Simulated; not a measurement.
# Phonon branches of WS₂

Tungstenite (WS₂), hexagonal, space group P6₃/mmc (No. 194), a = 3.127 Å and c = 12.161 Å. The plot shows phonons computed with LDA from force constants that density-functional perturbation theory gave on 4 × 4 × 1 wavevectors (a plane-wave cutoff of 420 eV and 12 × 12 × 2 k-points), at the computed lattice constants. The density of states beside it is slightly smoothed.

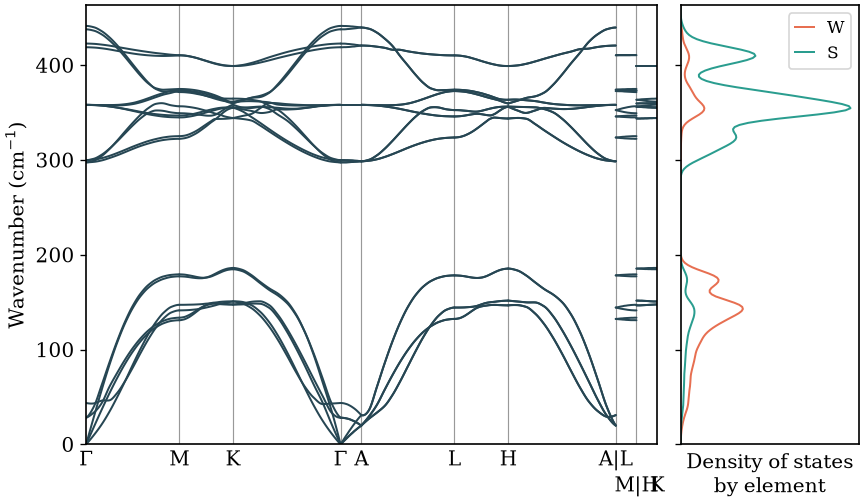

18 branches are drawn, three for each of the six atoms of the primitive cell. The highest frequency on these lines is 441 cm⁻¹, at Γ. A gap from 186 to 298 cm⁻¹ parts the lower 6 branches from the upper 12. Under the gap W carries about 80 % of the kinetic energy, over it S carries about 90 %. The density of states peaks near 355 cm⁻¹; half of all modes lie below 344 cm⁻¹. At 300 K the thermal energy kT corresponds to 209 cm⁻¹; the harmonic heat capacity then reaches 84 % of the classical 3R per mole of atoms. The zero-point energy comes to 53 meV per atom. The long-range electric field of longitudinal optical modes is left out; with it some optical branches would rise near Γ.

Along one cell axis the force constants reach over a single cell, so the dispersion in that direction is only rough.

The run (DFPT phonons, LDA, WS2, 6 atoms, k-mesh 12×12×2, cutoff 420 eV, q-mesh 4×4×1) took 5.8 min on 2 threads of Arm Neoverse V2, shared host.
